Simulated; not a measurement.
## Single-point calculation of NbSCl3

NbSCl3, computed with RKS LC-wPBE with omega 0.3 1/bohr/def2-TZVP.

The geometry comes from this level: PBE-D4/def2-SVP.

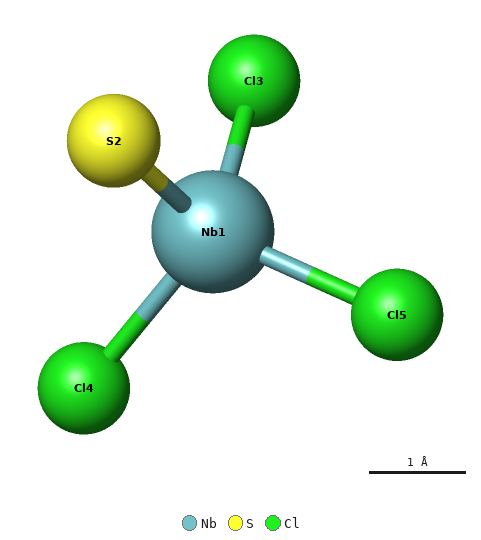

**Figure 1.** The structure as given in the input (ball-and-stick view, seen at a tilt; atoms are numbered from 1 in the order of the input). Sticks mark near contacts.

Summary:

| quantity | value |
| --- | --- |
| outcome | converged |
| total energy | −49948.0613 eV |
| SCF solution under orbital rotations | stable |
| HOMO | −10.58 eV |
| LUMO | −1.66 eV |
| hardware | 2 threads of Arm Neoverse V2, 23 GiB of memory available, shared host |
| wall time | 3.9 s (CPU time 7.6 s) |
| peak memory | 0.39 GiB |

Input file:
```yaml
crystal:
  periodic: [false, false, false]
  atoms:
    - {symbol: Nb, position_ang: [-0.000082, 0.000077, -0.011200]}
    - {symbol: S, position_ang: [0.010925, -0.014596, 2.131737]}
    - {symbol: Cl, position_ang: [2.172662, 0.010346, -0.717932]}
    - {symbol: Cl, position_ang: [-1.096473, 1.886827, -0.688366]}
    - {symbol: Cl, position_ang: [-1.087042, -1.882665, -0.714229]}
basis:
  gaussian: {orbitals: def2-TZVP, initial_orbitals: start.molden}
hamiltonian: {xc: {name: LC-wPBE, parameters: {omega: 0.3/bohr}}}
scf: {omitted_lower_state_checks: [starts]}
output: {orbitals: {seedname: orbitals}}
```

Command:
```bash
dft run in.yaml --threads 2 --pin off --events-out ev --progress --plain --max-ram 4352MiB
```

What the program printed:
```
Functional definition: LC-wPBE
  name "LC-wPBE"
  cite "Vydrov & Scuseria, J. Chem. Phys. 125, 234109 (2006) doi:10.1063/1.2409292"
  cite "Heyd & Scuseria, J. Chem. Phys. 120, 7274 (2004) doi:10.1063/1.1668634"
  cite "Ernzerhof & Perdew, J. Chem. Phys. 109, 3313 (1998) doi:10.1063/1.476928"
  cite "Perdew, Burke & Ernzerhof, Phys. Rev. Lett. 77, 3865 (1996) doi:10.1103/PhysRevLett.77.3865"
  parent pbe
  parameter omega = 0.4/bohr
  exchange = pbe_x_sr(omega) + exact_x_lr(omega)
  correlation = pbe_c
  with omega = 0.3/bohr from the input
these checks for a lower state are left out or cut short: starts
1347 factors; their error is unknown
253 factors; integrals over basis functions are off by at most 3.1e-5 eV
mean field evaluation 1: about -49947.9266 eV, gradient 1.6e1 eV
mean field evaluation 2: about -49948.0613 eV, gradient 2.2e-1 eV
mean field evaluation 4: about -49948.0613 eV, gradient 7.2e-4 eV
mean field -49948.06134653 eV, -1835.5573984729 hartree, gradient 1.9e-5 eV, S^2 0.000000; 0 other end points of the search recorded, 0 dependent functions left out
reference -49948.06134654 eV, -1835.5573984734 hartree; 40, 40 occupied and 148, 148 virtual orbitals, 1347 factors
Total energy: -49948.06134654 eV, -1835.5573984734 hartree
Checks for a lower state left out: starts
```

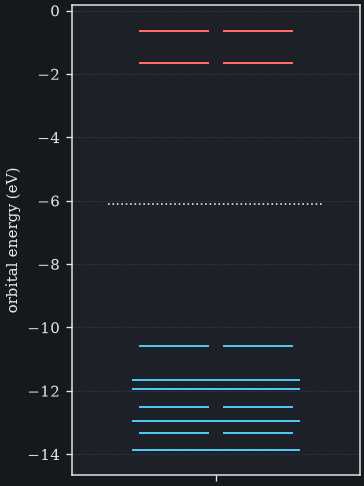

**Figure 2.** Orbital energies near the frontier; the dotted line parts filled from empty levels, and levels within 0.02 eV of each other stand side by side. Highest filled −10.58 eV, lowest empty −1.66 eV, 8.92 eV apart.
